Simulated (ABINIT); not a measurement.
# CaS (Oldhamite): changed settings of a GW run in ABINIT

Aim: change inputs of a GW run on CaS (Oldhamite) and see what moves.

Program: ABINIT 10.8.3. Level of theory: PBE and many-body steps on it, plane waves. Results are calculated unless marked as measured.

The database entry behind the starting cell differs from later determinations by our own check (0.1 to 0.3 % short, probably kX units), so it need not match the best structure at ambient conditions.

### 1. Set-up

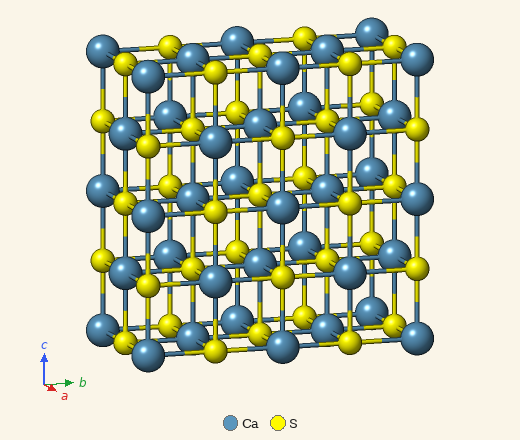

The cell as given, slightly off an axis (calcium blue, sulfur yellow). 1×2×2 cells are drawn. This picture shows the conventional cell, with its axes. Some periodic images of atoms are drawn too.

As a file:

```cif
data_structure
_symmetry_space_group_name_H-M 'P 1'
_symmetry_Int_Tables_number 1
_cell_length_a 4.0206
_cell_length_b 4.0206
_cell_length_c 4.0206
_cell_angle_alpha 60.000
_cell_angle_beta 60.000
_cell_angle_gamma 60.000
_cell_volume 45.96
loop_
_atom_site_label
_atom_site_type_symbol
_atom_site_fract_x
_atom_site_fract_y
_atom_site_fract_z
_atom_site_occupancy
Ca1 Ca 0.00000 0.00000 0.00000 1
S2 S 0.50000 0.50000 0.50000 1
```

The cell and positions come from the Crystallography Open Database and are kept as given unless a step says otherwise.

### 2. Screening, 6×6×6 mesh, 199 bands, screening to 228.6 eV

This step: ABINIT 10.8.3; RPA screening on PBE, plane waves, norm-conserving pseudopotentials.

The RPA dielectric matrix is built and inverted for each q.

The input, run.abi:

```
acell 3*1.0 Angstrom
rprim 
  -0.000000000000 2.843000000000 2.843000000000
  2.843000000000 -0.000000000000 2.843000000000
  2.843000000000 2.843000000000 -0.000000000000
ntypat 2
znucl 20 16
natom 2
typat 1 2
xred 
  0.000000000000 0.000000000000 0.000000000000
  0.500000000000 0.500000000000 0.500000000000
pp_dirpath "pseudos"
pseudos "Ca.upf, S.upf"
ecut 28
ngkpt 6 6 6
nshiftk 1
shiftk 0 0 0
kptopt 1
chksymbreak 0
istwfk *1
occopt 1
irdwfk 1
optdriver 3
nband 199
ecuteps 8.4
inclvkb 2
awtr 1
symchi 1
indata_prefix "in"
outdata_prefix "out"
tmpdata_prefix "tmp"
```

Run with:

```sh
OMP_NUM_THREADS=1 mpirun -n 4 abinit run.abi > log
```

Log:

```text
.Version 10.8.3 of ABINIT. v10.8.2 released Aug 2026.

 Symmetries : space group Fm -3 m (#225); Bravais cF (face-center cubic)
[... echo of the input left out ...]
== DATASET  1 ==================================================================
-   mpi_nproc: 4, omp_nthreads: 1 (-1 if OMP is not activated)

--- !DatasetInfo
iteration_state: {dtset: 1, }
dimensions: {natom: 2, nkpt: 16, mband: 199, nsppol: 1, nspinor: 1, nspden: 1, mpw: 2210, }
cutoff_energies: {ecut:  28.0, pawecutdg:  -1.0, }
electrons: {nelect:   1.60000000E+01, charge:   0.00000000E+00, occopt:   1.00000000E+00, tsmear:   1.00000000E-02, }

 SCREENING: Calculation of the susceptibility and dielectric matrices

 Based on a program developped by R.W. Godby, V. Olevano, G. Onida, and L. Reining.
 Incorporated in ABINIT by V. Olevano, G.-M. Rignanese, and M. Torrent.
.Using double precision arithmetic ; gwpc =  8

[... cell and pseudopotentials left out ...]
--------------------------------------------------------------------------------

 ==== K-mesh for the wavefunctions ====
 Number of points in the irreducible wedge :    16
[... list of points left out ...]
 Together with 48 symmetry operations and time-reversal symmetry
 yields   216 points in the full Brillouin Zone.

 ==== Q-mesh for the screening function ====
 Number of points in the irreducible wedge :    16
[... list of points left out ...]
 Together with 48 symmetry operations and time-reversal symmetry
 yields   216 points in the full Brillouin Zone.

 setmesh: FFT mesh size selected  =    27x   27x   27
          total number of points  =        19683

 vcoul_init : cutoff-mode = AUXILIARY_FUNCTION
 q-points for optical limit:   1
     1)      0.000010    0.000020    0.000030

- screening: taking advantage of time-reversal symmetry
- Maximum band index for partially occupied states nbvw = 8
- Remaining bands to be divided among processors   nbcw = 191
- Number of bands treated by each node ~47

 Number of electrons calculated from density =   16.0000; Expected =   16.0000
 average of density, n =  0.051590
 r_s =    1.6664
 omega_plasma =   21.9097 [eV]

 calculating chi0 at frequencies [eV] :
  1    0.000000E+00    0.000000E+00
  2    0.000000E+00    2.190973E+01

--------------------------------------------------------------------------------
  q-point number  1        q = ( 0.000000, 0.000000, 0.000000) [r.l.u.]
--------------------------------------------------------------------------------
[... chi0 elements left out ...]
 For q-point:  0.000010 0.000020 0.000030
  dielectric constant =   4.7054
  dielectric constant without local fields =   5.5360

  Average fulfillment of the sum rule on Im[epsilon] for q-point    1 :     82.76  [%]
[... wings left out ...]
  q-point number  2        q = ( 0.166667, 0.000000, 0.000000) [r.l.u.]
--------------------------------------------------------------------------------
[... chi0 elements left out ...]
  Average fulfillment of the sum rule on Im[epsilon] for q-point    2 :     85.94  [%]

 [... 14 further q-points ...]
```

Elapsed: 5.3 min, on 4 MPI ranks of Arm Neoverse V1, shared host; peak memory 1.7 GiB.

This step gave:

| Quantity | Value |
| --- | --- |
| ε∞ with local fields, on this mesh, along the program's q direction | 4.705 |
| the same without local fields | 5.536 |
| plasma frequency | 21.91 eV |
| plane waves in the screening matrix | 339 |

Local fields lower ε∞ by 15 %.

### 3. Base

The self-energy is evaluated for the states that the input lists, and the levels follow from it, in one-shot runs by the linearised quasiparticle equation.

This step: G0W0 on PBE, plane waves, norm-conserving pseudopotentials.

run.abi, as its differences from that of step 2:

```diff
@@ -23,8 +23,17 @@
 irdwfk 1
-optdriver 3
+optdriver 4
 nband 199
+gwcalctyp 0
+ecutsigx 28
+symsigma 1
+nkptgw 2
+kptgw 
+  0.0000000000 0.0000000000 0.0000000000
+  0.5000000000 0.5000000000 0.0000000000
+bdgw 
+  6 11
+  7 10
 ecuteps 8.4
-inclvkb 2
-awtr 1
-symchi 1
+irdscr 1
+ppmodel 1
 indata_prefix "in"
```

Log:

```text
.Version 10.8.3 of ABINIT. v10.8.2 released Aug 2026.

 Symmetries : space group Fm -3 m (#225); Bravais cF (face-center cubic)
[... echo of the input left out ...]
== DATASET  1 ==================================================================
-   mpi_nproc: 4, omp_nthreads: 1 (-1 if OMP is not activated)

--- !DatasetInfo
iteration_state: {dtset: 1, }
dimensions: {natom: 2, nkpt: 16, mband: 199, nsppol: 1, nspinor: 1, nspden: 1, mpw: 2210, }
cutoff_energies: {ecut:  28.0, pawecutdg:  -1.0, }
electrons: {nelect:   1.60000000E+01, charge:   0.00000000E+00, occopt:   1.00000000E+00, tsmear:   1.00000000E-02, }

 SIGMA: Calculation of the GW corrections

 Based on a program developped by R.W. Godby, V. Olevano, G. Onida, and L. Reining.
 Incorporated in ABINIT by V. Olevano, G.-M. Rignanese, and M. Torrent.
.Using double precision arithmetic ; gwpc =  8

[... cell and pseudopotentials left out ...]
--------------------------------------------------------------------------------

 ==== K-mesh for the wavefunctions ====
 Number of points in the irreducible wedge :    16
[... list of points left out ...]
 Together with 48 symmetry operations and time-reversal symmetry
 yields   216 points in the full Brillouin Zone.

 ==== Q-mesh for screening function ====
 Number of points in the irreducible wedge :    16
[... list of points left out ...]
 Together with 48 symmetry operations and time-reversal symmetry
 yields   216 points in the full Brillouin Zone.

 vcoul_init : cutoff-mode = AUXILIARY_FUNCTION
 q-points for optical limit:   1
     1)      0.000010    0.000020    0.000030
 setmesh: FFT mesh size selected  =    40x   40x   40
          total number of points  =        64000

 Number of electrons calculated from density =   16.0000; Expected =   16.0000
 average of density, n =  0.051590
 r_s =    1.6664
 omega_plasma =   21.9097 [eV]

 === KS Band Gaps ===
  >>>> For spin  1
   Minimum direct gap =   3.1624 [eV], located at k-point      :   0.5000  0.5000  0.0000
   Fundamental gap    =   2.3533 [eV], Top of valence bands at :   0.0000  0.0000  0.0000
                                       Bottom of conduction at :   0.5000  0.5000  0.0000
 SIGMA fundamental parameters:
 PLASMON POLE MODEL  1
 number of plane-waves for SigmaX                 2133
 number of plane-waves for SigmaC and W            339
 number of plane-waves for wavefunctions          2133
 number of bands                                   199
 number of independent spin polarizations            1
 number of spinorial components                      1
 number of k-points in IBZ                          16
 number of q-points in IBZ                          16
 number of symmetry operations                      48
 number of k-points in BZ                          216
 number of q-points in BZ                          216
 number of frequencies for dSigma/dE                 9
 frequency step for dSigma/dE [eV]                0.25
 number of omega for Sigma on real axis              0
 max omega for Sigma on real axis  [eV]           0.00
 zcut for avoiding poles [eV]                     0.10

 EPSILON^-1 parameters (SCR file):
 dimension of the eps^-1 matrix on file            339
 dimension of the eps^-1 matrix used               339
 number of plane-waves for wavefunctions          2133
 number of bands                                   199
 number of q-points in IBZ                          16
 number of frequencies                               2
 number of real frequencies                          1
 number of imag frequencies                          1

 matrix elements of self-energy operator (all in [eV])

 Perturbative Calculation

--- !SelfEnergy_ee
iteration_state: {dtset: 1, }
kpoint     : [   0.000,    0.000,    0.000, ]
spin       : 1
KS_gap     :    4.163
QP_gap     :    6.575
Delta_QP_KS:    2.412
data: !SigmaeeData |
     Band     E0 <VxcDFT>   SigX SigC(E0)      Z dSigC/dE  Sig(E)    E-E0       E
        6   4.216 -13.121 -16.165   1.508   0.782  -0.279 -14.322  -1.201   3.015
        7   4.216 -13.121 -16.165   1.508   0.782  -0.279 -14.322  -1.201   3.015
        8   4.216 -13.121 -16.165   1.508   0.782  -0.279 -14.322  -1.201   3.015
        9   8.379 -12.202  -6.230  -4.474   0.809  -0.236 -10.991   1.212   9.590
       10   8.379 -12.202  -6.230  -4.474   0.809  -0.236 -10.991   1.212   9.590
       11   8.379 -12.202  -6.230  -4.474   0.809  -0.236 -10.991   1.212   9.590

--- !SelfEnergy_ee
iteration_state: {dtset: 1, }
kpoint     : [   0.500,    0.500,    0.000, ]
spin       : 1
KS_gap     :    3.162
QP_gap     :    5.179
Delta_QP_KS:    2.017
data: !SigmaeeData |
     Band     E0 <VxcDFT>   SigX SigC(E0)      Z dSigC/dE  Sig(E)    E-E0       E
        7   3.407 -12.647 -16.072   1.776   0.780  -0.283 -13.932  -1.286   2.121
        8   3.407 -12.647 -16.072   1.776   0.780  -0.283 -13.932  -1.286   2.121
        9   6.569 -10.205  -5.492  -3.820   0.819  -0.221  -9.474   0.731   7.300
       10   9.816 -15.060  -8.148  -4.760   0.801  -0.249 -13.336   1.723  11.539

== END DATASET(S) ==============================================================
================================================================================

 -outvars: echo values of variables after computation  --------
           etotal      0.0000000000E+00
            nband         199
             nkpt          16
          spgroup         225
 [... the other variables as echoed above ...]

 Calculation completed.
```

Run time: 61 s. Hardware: 4 MPI ranks; peak memory 1.9 GiB.

Numbers from this step:

```
G0W0 gap on the points computed              : 4.285 eV
starting gap on the mesh                     : 2.353 eV
k of the valence top                         : 0, 0, 0
k of the conduction bottom                   : 0.5, 0.5, 0
Z at the valence top                         : 0.782
Z at the conduction bottom                   : 0.819
least direct G0W0 gap on the computed points : 5.179 eV
```

The gap on the mesh goes from 2.35 eV to 4.29 eV, a correction of +1.93 eV.

### 4. Coulomb singularity

run.abi, as its differences from that of step 3:

```diff
@@ -38,2 +38,3 @@
 ppmodel 1
+gw_icutcoul 3
 indata_prefix "in"
```

Log:

```text
.Version 10.8.3 of ABINIT. v10.8.2 released Aug 2026.

 Symmetries : space group Fm -3 m (#225); Bravais cF (face-center cubic)
[... echo of the input left out ...]
== DATASET  1 ==================================================================
-   mpi_nproc: 4, omp_nthreads: 1 (-1 if OMP is not activated)

--- !DatasetInfo
iteration_state: {dtset: 1, }
dimensions: {natom: 2, nkpt: 16, mband: 199, nsppol: 1, nspinor: 1, nspden: 1, mpw: 2210, }
cutoff_energies: {ecut:  28.0, pawecutdg:  -1.0, }
electrons: {nelect:   1.60000000E+01, charge:   0.00000000E+00, occopt:   1.00000000E+00, tsmear:   1.00000000E-02, }

 SIGMA: Calculation of the GW corrections

 Based on a program developped by R.W. Godby, V. Olevano, G. Onida, and L. Reining.
 Incorporated in ABINIT by V. Olevano, G.-M. Rignanese, and M. Torrent.
.Using double precision arithmetic ; gwpc =  8

[... cell and pseudopotentials left out ...]
--------------------------------------------------------------------------------

 ==== K-mesh for the wavefunctions ====
 Number of points in the irreducible wedge :    16
[... list of points left out ...]
 Together with 48 symmetry operations and time-reversal symmetry
 yields   216 points in the full Brillouin Zone.

 ==== Q-mesh for screening function ====
 Number of points in the irreducible wedge :    16
[... list of points left out ...]
 Together with 48 symmetry operations and time-reversal symmetry
 yields   216 points in the full Brillouin Zone.

 vcoul_init : cutoff-mode = CRYSTAL
 q-points for optical limit:   1
     1)      0.000010    0.000020    0.000030
 setmesh: FFT mesh size selected  =    40x   40x   40
          total number of points  =        64000

 Number of electrons calculated from density =   16.0000; Expected =   16.0000
[...]
number of omega for Sigma on real axis              0
 max omega for Sigma on real axis  [eV]           0.00
 zcut for avoiding poles [eV]                     0.10

 EPSILON^-1 parameters (SCR file):
 dimension of the eps^-1 matrix on file            339
 dimension of the eps^-1 matrix used               339
 number of plane-waves for wavefunctions          2133
 number of bands                                   199
 number of q-points in IBZ                          16
 number of frequencies                               2
 number of real frequencies                          1
 number of imag frequencies                          1

 matrix elements of self-energy operator (all in [eV])

 Perturbative Calculation

--- !SelfEnergy_ee
iteration_state: {dtset: 1, }
kpoint     : [   0.000,    0.000,    0.000, ]
spin       : 1
KS_gap     :    4.163
QP_gap     :    6.539
Delta_QP_KS:    2.376
data: !SigmaeeData |
     Band     E0 <VxcDFT>   SigX SigC(E0)      Z dSigC/dE  Sig(E)    E-E0       E
        6   4.216 -13.121 -15.844   1.382   0.786  -0.272 -14.176  -1.055   3.161
        7   4.216 -13.121 -15.844   1.382   0.786  -0.272 -14.176  -1.055   3.161
        8   4.216 -13.121 -15.844   1.382   0.786  -0.272 -14.176  -1.055   3.161
[...]
--- !SelfEnergy_ee
iteration_state: {dtset: 1, }
kpoint     : [   0.500,    0.500,    0.000, ]
spin       : 1
KS_gap     :    3.162
QP_gap     :    5.142
Delta_QP_KS:    1.980
data: !SigmaeeData |
     Band     E0 <VxcDFT>   SigX SigC(E0)      Z dSigC/dE  Sig(E)    E-E0       E
[...]
9   6.569 -10.205  -5.492  -3.694   0.824  -0.214  -9.366   0.839   7.409
       10   9.816 -15.060  -8.148  -4.634   0.806  -0.241 -13.225   1.835  11.651

== END DATASET(S) ==============================================================
================================================================================

 -outvars: echo values of variables after computation  --------
           etotal      0.0000000000E+00
            nband         199
             nkpt          16
          spgroup         225
 [... the other variables as echoed above ...]

 Calculation completed.
```

It took 62 s on 4 MPI ranks; peak memory 1.9 GiB; 4.1 min of CPU time.

Numbers from this step:

```yaml
g0w0_gap_on_the_points_computed: 4.248 eV
starting_gap_on_the_mesh: 2.353 eV
k_of_the_valence_top: 0, 0, 0
k_of_the_conduction_bottom: 0.5, 0.5, 0
z_at_the_valence_top: 0.786
z_at_the_conduction_bottom: 0.824
least_direct_g0w0_gap_on_the_computed_points: 5.142 eV
```

Against G0W0 in ABINIT (6×6×6 mesh, 199 bands, screening to 228.6 eV, Godby-Needs plasmon pole), the gap moves by −0.037 eV.

### 5. The runs together

Times are wall times on 4 MPI ranks of Arm Neoverse V1, shared host, good to a factor of about two. A run's time includes the screening step that it read.

```csv
run,mesh,bands,screening cutoff (eV),DFT gap (eV),gap on the mesh (eV),direct (eV),ε∞ used,time
base,6×6×6,199,228.6,2.353,4.285,5.179,4.71,6.3 min
Coulomb singularity,6×6×6,199,228.6,2.353,4.248,5.142,4.71,6.3 min
```

### 6. What came out

| Quantity | Value |
| --- | --- |
| base | 4.285 eV |
| Coulomb singularity | 4.248 eV |
| known limits | not at the basis limit |

In words: Coulomb singularity: −0.037 eV against base (keys changed: gw_icutcoul). Bands and cutoff are finite, so the gap is not at the basis limit. The miss can reach some tenths of an eV and take either sign; the mesh is an error of its own. In the G0W0 runs levels were corrected at 2 k points alone, so a gap called «on the mesh» is the least over those, and an edge elsewhere would be missed.

[Paths, hosts, dates, memory and timing lines, banners, echoed tables and standing remarks are left out of the program output.]

[Logs are printed without paths, hosts, clocks, repeated set-up lines and the standing remarks that a program may print on its own settings, such as how far it seeks lower states.]

[Runs of the session that timed out or met a known fault of the program may be left out.]

[Hosts, paths, dates, database ids (printed as entryN), source tags and the programs' standing remarks are cut or masked in the printed files.]

[G0W0 gaps are taken among the corrected bands and points alone; a level outside them can change the order at an edge.]

[Where the unnamed code stands beside ABINIT at settings called matched, ABINIT's density can come from a denser mesh and the files from another edition; pairs whose starting gaps differed by over 0.03 eV were left out, so agreement reads better than it is.]
